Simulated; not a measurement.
## k-point convergence of GW for KMgF3 (Pm-3m)

Wanted: mesh convergence of the gap correction in KMgF3 (Pm-3m).

Method: G0W0 on PBE, plane waves, PAW; PAW set soft_1.

## Step 1: The starting structure

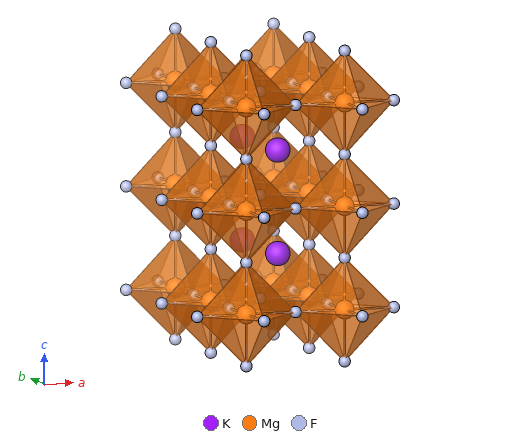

Start, viewed slightly off an axis; potassium purple, magnesium orange, fluorine light blue. 1×2×2 cells are drawn. Some periodic images of atoms are drawn too.

The cell and positions come from the Crystallography Open Database and are kept as given unless a step says otherwise.

## Step 2: The 2×2×2 mesh

G0W0 replaces the xc potential by the self-energy, built once from these orbitals. Only a window of levels is corrected, while the sums run over the empty bands that the input names. This step takes PAW set soft_1 files.

File input.yaml:

```yaml
crystal:
  lattice:
    - [3.9859, 0.0, 0.0]
    - [0.0, 3.9859, 0.0]
    - [0.0, 0.0, 3.9859]
  atoms:
    - { symbol: K, position: [0.5, 0.5, 0.5] }
    - { symbol: Mg, position: [0.0, 0.0, 0.0] }
    - { symbol: F, position: [0.5, 0.0, 0.0] }
    - { symbol: F, position: [0.0, 0.5, 0.0] }
    - { symbol: F, position: [0.0, 0.0, 0.5] }
kpoints:
  mp_grid: { grid: [2, 2, 2] }
hamiltonian:
  xc: pbe
  pseudopotentials: { kind: paw, paw: { folder: soft_1 } }
scf:
  occupations: { method: fixed }
gw:
  n_empty_bands: 143
  ecut_chi: 100
  qp_bands: [v2, c2]
  qp_kpoints: band_edges
  screening: { model: contour_deformation }
```

Started as:

```bash
$ dft run input.yaml --threads 3 --pin off --max-ram 92160MiB --backend cuda --events-out ev --progress --plain --runs-dir out --devices 1 --max-vram 13GiB
```

Numbers of over 12 decimals in the logs are rounded to 6 here.

Log:

```text
GPUs: using 1 of 1 available (devices: 1).
Engine: dft, x86_64-unknown-linux-gnu
Pseudopotentials: kind: paw
Pseudopotential: K, paw, valence charge 9, recommended cutoff 420 eV (normal), soft_1/K.paw
Pseudopotential: Mg, paw, valence charge 10, recommended cutoff 420 eV (normal), soft_1/Mg.paw
Pseudopotential: F, paw, valence charge 7, recommended cutoff 420 eV (normal), soft_1/F.paw
Functional definition: PBE
  parameter kappa = 0.804
  parameter beta = 0.066725
  exchange = pbe_x(kappa = kappa, mu = beta*pi^2/3)
  correlation = pbe_c(beta = beta)
concurrent solve slots: 2 of 3 are kept, ahead of what memory takes: no pass of the eigensolver takes more rounds on 2
device memory: the entry about to start is reckoned to put 0.7 GiB on a device that reports 37.1 GiB free (of which the cap on the GPU budget leaves the run 13.0 GiB)
GPU FFT provider: cuFFT
GPU libraries: cuBLAS 13.8.2, cuFFT 12.4.0, cuSOLVER 12.3.4
Crystal: 5 atoms, lattice volume = 63.326 Å³
Basis set: ecut = 420 eV, 1237 PW (Γ)
Bands: 25, of which v1, the nominal top of the filled ones, is band 20 counted from 1 (19 counted from 0)
Symmetry: 48 space group operations
Space group: Pm-3m (ITA 221), of the structure as read, at distance tolerance 4.0e-5 Å
k-points: 4 of 8
Non-local potential: K, projectors of the file, l = 0: 3, l = 1: 2, l = 2: 2
Non-local potential: Mg, projectors of the file, l = 0: 3, l = 1: 2, l = 2: 1
Non-local potential: F, projectors of the file, l = 0: 2, l = 1: 2, l = 2: 1
PAW form: soft (Blöchl's): semilocal exchange-correlation on the pseudo side does not see the compensation charge
PAW one-centre angular grid: K, 110 points (default); XC on 64 Gauss nodes
PAW one-centre angular grid: Mg, 110 points (default); XC on 64 Gauss nodes
PAW one-centre angular grid: F, 110 points (default); XC on 64 Gauss nodes
Initial density: superposition of atomic densities (chi_scale 0.1, normalization cell, long waves kept (reshape's long-wave potential 0.00 eV rms))
Initial wavefunctions: pseudopotential atomic-orbital guess
GPU buffer pool allocated for 19683 grid points (all kernels)
GPU transforms: local potential and band sums: pruned to the plane-wave sphere, on 27×27×27
Functional: x = pbe(κ = 0.804, μ = 0.219515), c = pbe(β = 0.066725)
SCF iter   1: F=—  HF=-5897.887677 eV  |F-HF|=—  |Δ(HF+E_count)|=         —  Δρ=1.37e-1  dr2=9.64e0  ethr=3.10e-3  ⟨swp⟩=4.2  Hψ=439  notcnv=0  defer=10
preconditioner: auto → Resta (q_TF=auto, 2.527 Å⁻¹)  ε∞=3.6  [insulator: Δε(μ)=4.861 eV  Ē_g=15.991 eV  n_scr=18 (ndim 8)  ℏωp=25.6 eV  f_vac=0.000  ε∞_Penn≈3.6]
SCF iter   2: F=—  HF=-5894.990754 eV  |F-HF|=—  |Δ(HF+E_count)|=    2.90e0  Δρ=4.78e-2  dr2=1.21e0  ethr=3.10e-3  ⟨swp⟩=3.2  Hψ=237  notcnv=0  defer=10
SCF iter   3: F=—  HF=-5894.746893 eV  |F-HF|=—  |Δ(HF+E_count)|=   2.44e-1  Δρ=2.08e-2  dr2=3.27e-1  ethr=3.02e-3  ⟨swp⟩=2.2  Hψ=172  notcnv=0  defer=8
SCF iter   4: F=—  HF=-5894.682762 eV  |F-HF|=—  |Δ(HF+E_count)|=   6.41e-2  Δρ=5.02e-3  dr2=1.34e-2  ethr=8.17e-4  ⟨swp⟩=3.0  Hψ=181  notcnv=0  defer=10
SCF iter   5: F=—  HF=-5894.686379 eV  |F-HF|=—  |Δ(HF+E_count)|=   3.62e-3  Δρ=1.11e-3  dr2=4.17e-4  ethr=3.35e-5  ⟨swp⟩=2.0  Hψ=193  notcnv=0  defer=10
SCF iter   6: F=—  HF=-5894.686647 eV  |F-HF|=—  |Δ(HF+E_count)|=   2.68e-4  Δρ=2.53e-4  dr2=2.77e-5  ethr=1.04e-6  ⟨swp⟩=2.0  Hψ=186  notcnv=0  defer=10
SCF iter   7: F=—  HF=-5894.686688 eV  |F-HF|=—  |Δ(HF+E_count)|=   4.10e-5  Δρ=3.33e-5  dr2=3.76e-7  ethr=6.91e-8  ⟨swp⟩=2.0  Hψ=184  notcnv=0  defer=10
SCF iter   8: F=-5894.686689 eV  HF=-5894.686689 eV  |F-HF|=1.97e-8  |Δ(HF+E_count)|=   8.39e-7  Δρ=4.61e-6  dr2=1.29e-8  ethr=2.50e-10  ⟨swp⟩=9.0  Hψ=392  notcnv=0
SCF 1 converged in 8 iterations: F = -5894.686689 eV  dr2 = 1.29e-8
[...]
concurrent solve slots: 2 of 3 are kept, ahead of what memory takes: no pass of the eigensolver takes more rounds on 2
device memory: the entry about to start is reckoned to put 0.9 GiB on a device that reports 37.0 GiB free (of which the cap on the GPU budget leaves the run 13.0 GiB)
NSCF: frozen V_eff on 4 k-points
[...]
concurrent solve slots: 2 of 3 are kept, ahead of what memory takes: no pass of the eigensolver takes more rounds on 2
device memory: the entry about to start is reckoned to put 1.7 GiB on a device that reports 36.2 GiB free (of which the cap on the GPU budget leaves the run 13.0 GiB)
NSCF: frozen V_eff on 4 k-points
G₀W₀ screening: q 1/4
[... further progress lines ...]
SCF converged after 8 iterations
Free energy (F): -5894.686689 eV
Harris-Foulkes:  -5894.686689 eV  (|F-HF|=1.97e-8)
Internal energy: -5894.686689 eV  (E = F + TS)
E sigma→0 (E₀):  -5894.686689 eV
Fermi energy:    2.830644 eV
--- Per-component energies (eV) ---
  E_band       = -500.820491
  E_kinetic    = 925.386123
  E_local      = -3841.747072  (includes V_loc(G=0)·N_el)
  E_nonlocal   = 468.966865
  E_hartree    = 1369.646567
  E_xc         = -396.739163
  E_vxc        = -500.794946  (∫ρ·V_xc dr)
  E_paw        = -1698.564326  (= ΣΔE_a)
  E_vpaw       = -291.928337  (= ΣTr[D̂ρ^β])
  E_aug_tail   = 0.001872  (compensation charges beyond the density's cutoff)
  E_ewald      = -2721.637555
  E_smearing   = -0.000000  (= −TS)
  E_closure    = -0.000000  (closes the sum)
  Σ components = -5894.686689   (vs F -5894.686689, Δ=0.00e0)
--- Band table (eV) ---
  k-point 0: bands = [... 16 lower, 2.2058, 2.5100, 2.5100, 2.5100, 10.1594, 12.9142, 12.9142, 15.0377, ... 1 higher]
  k-point 1: bands = [... 16 lower, 1.9710, 1.9710, 2.3027, 2.3027, 12.9579, 13.3018, 13.9416, 15.6014, ... 1 higher]
  k-point 2: bands = [... 16 lower, 1.7927, 1.9385, 1.9385, 2.8100, 13.7546, 14.5179, 15.4772, 15.4772, ... 1 higher]
  k-point 3: bands = [... 16 lower, 1.7246, 2.8306, 2.8306, 2.8306, 13.2857, 13.2857, 13.2857, 16.7854, ... 1 higher]
--- G₀W₀: contour deformation, 5 samples at zero and on the imaginary axis and 1 off it, 8 q-points, 143 empty bands' worth ---
  eigenvalues of the whole cell's RPA ε∞ on this k-mesh (on a slab, of 1 + 4πα/V) = 2.0541, 2.0541, 2.0541; static W/v taken at q = 0 is 0.486835
  bands read: the sum over 163 bands ends inside a degenerate multiplet in 2 slots, whose members it reads at an even weight; the widest, k=0: bands 163 to 165 (counted from 1) at 1/3 each
  gw.qp_kpoints: band_edges: 4 of 4 stored k-points solved, in 1 pass; an edge of the gap read off the rows below is read off those points alone
    ik  band        ε_KS         Σx   Σc(E_QP)       V_xc       Z   E_QP_lin       E_QP  E_QP is
     0    19      2.5100   -31.9068     5.4643   -24.0056  0.8124     0.0195     0.0730  root
     0    20      2.5100   -31.9068     5.4643   -24.0056  0.8124     0.0195     0.0730  root
     0    21     10.1594    -7.0597    -3.4198   -11.8799  0.8858    11.5693    11.5598  root
     0    22     12.9142    -4.9753    -3.5238   -10.4619  0.8858    14.8981    14.8769  root
     1    19      2.3027   -31.4995     5.4917   -23.5191  0.8113    -0.2433    -0.1859  root
     1    20      2.3027   -31.4995     5.4917   -23.5191  0.8113    -0.2433    -0.1859  root
     1    21     12.9579    -7.9770    -3.3067   -13.0926  0.8754    14.7849    14.7668  root
     1    22     13.3018    -8.6149    -3.5276   -13.9677  0.8755    15.1457    15.1270  root
     2    19      1.9385   -30.6492     5.4326   -22.6372  0.8109    -0.7054    -0.6409  root
     2    20      2.8100   -32.0605     5.5523   -24.0925  0.8109     0.3415     0.3943  root
     2    21     13.7546    -8.4005    -3.5723   -14.3728  0.8731    16.1889    16.1546  root
     2    22     14.5179    -8.1551    -3.4946   -14.0457  0.8699    16.9507    16.9139  root
     3    19      2.8306   -32.1371     5.5655   -24.1558  0.8108     0.3620     0.4148  root
     3    20      2.8306   -32.1371     5.5655   -24.1558  0.8108     0.3620     0.4148  root
     3    21     13.2857    -6.1628    -3.6395   -11.9028  0.8827    15.4107    15.3862  root
     3    22     13.2857    -6.1628    -3.6395   -11.9028  0.8827    15.4107    15.3862  root
```

Wall time 7 s (1 × NVIDIA H100 80GB HBM3 (shared by 6 runs) with 3 threads of AMD EPYC 7R13 (Zen 3), shared host); peak memory 1 GiB.

Numbers from this step:

```
bands summed                                 : 163
RPA ε∞ on this mesh (eigenvalues)            : 2.054, 2.054, 2.054
plane waves in the screening matrix          : 147
q-points in the mesh                         : 8
G0W0 gap on the mesh                         : 11.15 eV
k of the valence top                         : -0.5, -0.5, -0.5
k of the conduction bottom                   : 0, 0, 0
starting gap on the mesh                     : 7.329 eV
Z at the valence top                         : 0.8108
Z at the conduction bottom                   : 0.8858
least direct G0W0 gap on the computed points : 11.49 eV
```

The gap on the mesh goes from 7.33 eV to 11.15 eV, a correction of +3.82 eV. Between the two edge states, bare exchange in place of the xc potential would open the gap by 12.80 eV, and correlation takes back 8.99 eV.

## Step 3: The 4×4×4 mesh

A second mesh at equal bands and cutoff isolates the sampling error.

input.yaml, as its differences from that of step 2:

```diff
@@ -12,3 +12,3 @@
 kpoints:
-  mp_grid: { grid: [2, 2, 2] }
+  mp_grid: { grid: [4, 4, 4] }
 hamiltonian:
```

Log:

```text
GPUs: using 1 of 1 available (devices: 1).
[...]
GPU FFT provider: cuFFT
GPU libraries: cuBLAS 13.8.2, cuFFT 12.4.0, cuSOLVER 12.3.4
Crystal: 5 atoms, lattice volume = 63.326 Å³
Basis set: ecut = 420 eV, 1237 PW (Γ)
Bands: 25, of which v1, the nominal top of the filled ones, is band 20 counted from 1 (19 counted from 0)
[... 1 set-up line as in the run before ...]
[...]
k-points: 10 of 64
[...]
GPU buffer pool allocated for 19683 grid points (all kernels)
[...]
SCF iter   1: F=—  HF=-5897.934082 eV  |F-HF|=—  |Δ(HF+E_count)|=         —  Δρ=1.38e-1  dr2=9.73e0  ethr=3.10e-3  ⟨swp⟩=4.0  Hψ=1100  notcnv=0  defer=14
[...]
SCF iter   8: F=-5894.704414 eV  HF=-5894.704414 eV  |F-HF|=2.02e-8  |Δ(HF+E_count)|=   8.34e-7  Δρ=4.99e-6  dr2=1.54e-8  ethr=2.50e-10  ⟨swp⟩=9.2  Hψ=1117  notcnv=0
SCF 1 converged in 8 iterations: F = -5894.704414 eV  dr2 = 1.54e-8
[...]
0    19      2.5020   -31.8158     5.3776   -24.0067  0.8150     0.0201     0.0705  root
     0    20      2.5020   -31.8158     5.3776   -24.0067  0.8150     0.0201     0.0705  root
     0    21     10.1564    -7.2035    -3.2905   -11.8817  0.8916    11.5519    11.5442  root
     0    22     12.9138    -5.0359    -3.4188   -10.4619  0.8912    14.9400    14.9209  root
     1    19      2.3972   -31.6275     5.3911   -23.7754  0.8145    -0.1163    -0.0638  root
     1    20      2.3972   -31.6275     5.3911   -23.7754  0.8145    -0.1163    -0.0638  root
     1    21     11.1709    -8.1451    -3.2225   -12.9044  0.8861    12.7177    12.7077  root
     1    22     13.4064    -5.8786    -3.4062   -11.4573  0.8867    15.6024    15.5790  root
[...]
9    19      2.8226   -32.0704     5.4937   -24.1569  0.8133     0.3523     0.4027  root
     9    20      2.8226   -32.0704     5.4937   -24.1569  0.8133     0.3523     0.4027  root
     9    21     13.2845    -6.2326    -3.5404   -11.9028  0.8876    15.4364    15.4144  root
     9    22     13.2845    -6.2326    -3.5404   -11.9028  0.8876    15.4364    15.4144  root
[key lines of the parts left out:]
SCF converged after 8 iterations
Free energy (F): -5894.704414 eV
Fermi energy:    2.822569 eV
```

Elapsed: 11 s, on 1 × NVIDIA H100 80GB HBM3 (shared by 6 runs) with 3 threads; peak memory 1 GiB; 11 s of CPU time.

This step gave:

| Item | Value |
| --- | --- |
| bands summed | 163 |
| RPA ε∞ on this mesh (eigenvalues) | 2.016, 2.016, 2.016 |
| plane waves in the screening matrix | 147 |
| q-points in the mesh | 64 |
| G0W0 gap on the mesh | 11.14 eV |
| k of the valence top | -0.5, -0.5, -0.5 |
| k of the conduction bottom | 0, 0, 0 |
| starting gap on the mesh | 7.334 eV |
| Z at the valence top | 0.8133 |
| Z at the conduction bottom | 0.8916 |
| least direct G0W0 gap on the computed points | 11.47 eV |

Against the run with 2×2×2 mesh, 143 empty bands, screening to 100 eV, PAW set soft_1 files, the gap moves by −0.004 eV.

## Step 4: The 6×6×6 mesh

input.yaml, as its differences from that of step 3:

```diff
@@ -12,3 +12,3 @@
 kpoints:
-  mp_grid: { grid: [4, 4, 4] }
+  mp_grid: { grid: [6, 6, 6] }
 hamiltonian:
```

Log:

```text
GPUs: using 1 of 1 available (devices: 1).
[...]
GPU FFT provider: cuFFT
GPU libraries: cuBLAS 13.8.2, cuFFT 12.4.0, cuSOLVER 12.3.4
Crystal: 5 atoms, lattice volume = 63.326 Å³
Basis set: ecut = 420 eV, 1237 PW (Γ)
Bands: 25, of which v1, the nominal top of the filled ones, is band 20 counted from 1 (19 counted from 0)
[... 1 set-up line as in the run before ...]
[...]
k-points: 20 of 216
[...]
1    22     13.1557    -5.4577    -3.4027   -10.9486  0.8893    15.2648    15.2439  root
[...]
19    19      2.8226   -32.0631     5.4888   -24.1568  0.8134     0.3550     0.4052  root
    19    20      2.8226   -32.0631     5.4888   -24.1568  0.8134     0.3550     0.4052  root
    19    21     13.2845    -6.2402    -3.5304   -11.9028  0.8879    15.4386    15.4167  root
    19    22     13.2845    -6.2402    -3.5304   -11.9028  0.8879    15.4386    15.4167  root
[key lines of the parts left out:]
SCF converged after 8 iterations
Free energy (F): -5894.704552 eV
Fermi energy:    2.822565 eV
```

Wall time 35 s (1 × NVIDIA H100 80GB HBM3 (shared by 6 runs) with 3 threads); peak memory 1.2 GiB; 57 s of CPU time.

Numbers from this step:

| Item | Value |
| --- | --- |
| bands summed | 163 |
| RPA ε∞ on this mesh (eigenvalues) | 2.015, 2.015, 2.015 |
| plane waves in the screening matrix | 147 |
| G0W0 gap on the mesh | 11.14 eV |
| k of the valence top | -0.5, -0.5, -0.5 |
| k of the conduction bottom | 0, 0, 0 |
| starting gap on the mesh | 7.334 eV |
| least direct G0W0 gap on the computed points | 11.47 eV |

Against the run with 4×4×4 mesh, 143 empty bands, screening to 100 eV, PAW set soft_1 files, the gap moves by −0.005 eV.

## Step 5: The meshes together

Times are wall times on 1 × NVIDIA H100 80GB HBM3 (shared by 6 runs) with 3 threads of AMD EPYC 7R13 (Zen 3), shared host, good to a factor of about two.

```
 mesh  points  irreducible  start (eV)  G0W0 (eV)  shift (eV)  RPA ε∞ (mean)  time
2×2×2       8            4       7.329     11.145      +3.816           2.05   7 s
4×4×4      64           10       7.334     11.142      +3.808           2.02  11 s
6×6×6     216           20       7.334     11.136      +3.802           2.02  35 s
```

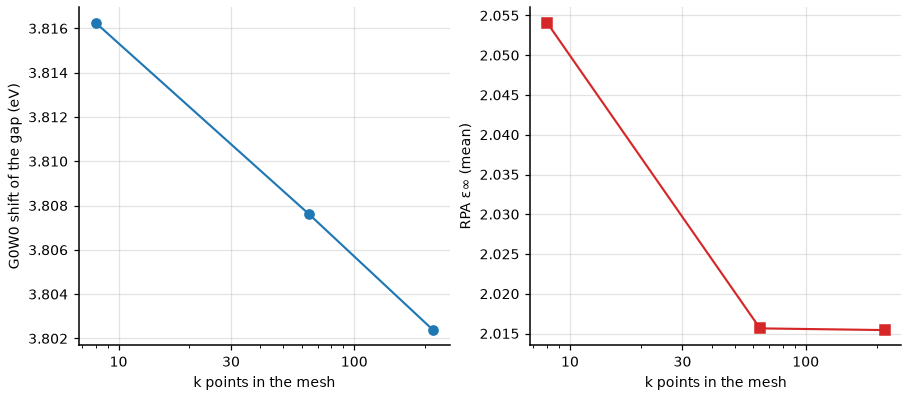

Shift and screening against the mesh.

## Step 6: Outcome

```json
{"2×2×2": "11.145 eV (shift +3.816)", "4×4×4": "11.142 eV (shift +3.808)", "6×6×6": "11.136 eV (shift +3.802)", "settings": "PBE start, 143 empty bands, 100 eV"}
```

The shift is +3.82 eV on 2×2×2 and +3.80 eV on 6×6×6; the last step moves it by −0.005 eV. The RPA ε∞ (mean) ranges from 2.02 to 2.05 and ends at 2.02. From 8 to 216 points the time grows 4.9-fold. Bands and cutoff are modest here, so the values stand off the basis limit. This is the ideal cubic cell; many perovskites, halides above all, are cubic only on average, and local tilts or off-centring can widen the gap.

[Paths, hosts, dates, memory and timing lines, banners, echoed tables and standing remarks are left out of the program output.]

[Logs are printed without paths, hosts, clocks, repeated set-up lines and the standing remarks that a program may print on its own settings, such as how far it seeks lower states.]

[Runs of the session that timed out or met a known fault of the program may be left out.]

[Cells called generated may have been cut or substituted from an entry of the Crystallography Open Database or the Materials Project.]

[Hosts, paths, dates, database ids (printed as entryN), source tags and the programs' standing remarks are cut or masked in the printed files.]
